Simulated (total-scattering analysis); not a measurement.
# Cooling Co₄₁Ni₃₄Cr₂₅: from the melt to an amorphous solid

Here are three simulated samples of Co₄₁Ni₃₄Cr₂₅ that differ in temperature. The method: classical molecular dynamics, 2NN MEAM potential (Wang, Kwon, Kim and Lee, npj Comput. Mater. 9, 60 (2023)). Each curve is an average over some 8 ps. The melt was made from a random start and cooled at 200 K/ps.

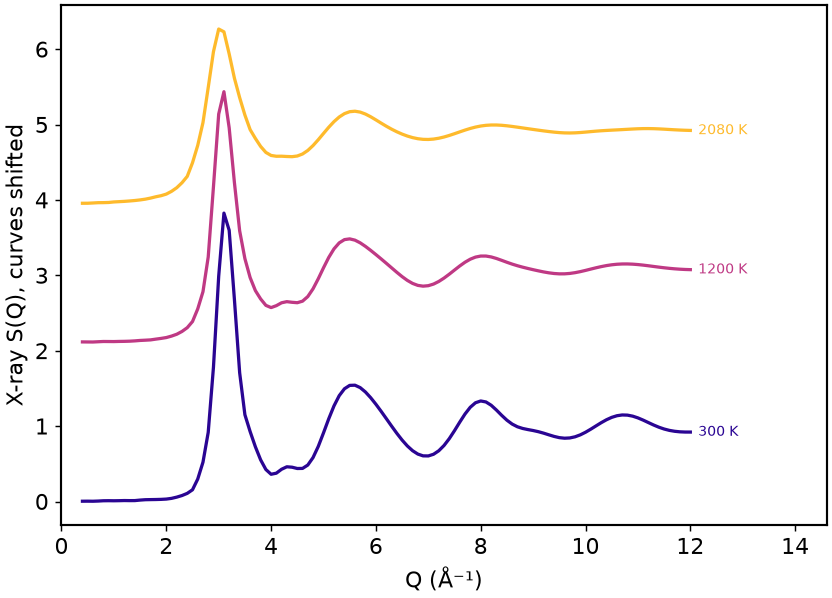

| temperature (K) | density (g/cm³) | highest peak of S(Q) (Å⁻¹) | S there |
| --- | --- | --- | --- |
| 300 | 8.17 | 3.13 | 3.88 |
| 1200 | 7.87 | 3.08 | 3.35 |
| 2080 | 7.33 | 3.04 | 2.37 |

On cooling from 2080 to 300 K the highest peak of S(Q) grows from 2.37 to 3.88: the colder the sample, the sharper its local order. The hottest sample is 10.4 % less dense than the coldest. At 300 K the atoms hardly diffuse any more, yet the curve still looks like a liquid's: broad waves and no sharp lines. That is what marks an amorphous solid. So fast a quench leaves no time for crystals; at ordinary rates they may well form.

Run time: 2.3 min on 1 thread of Intel Xeon 6975P-C (Granite Rapids), shared host (LAMMPS, dynamics of 31180 steps in all, Cr101Co164Ni135, 400 atoms).
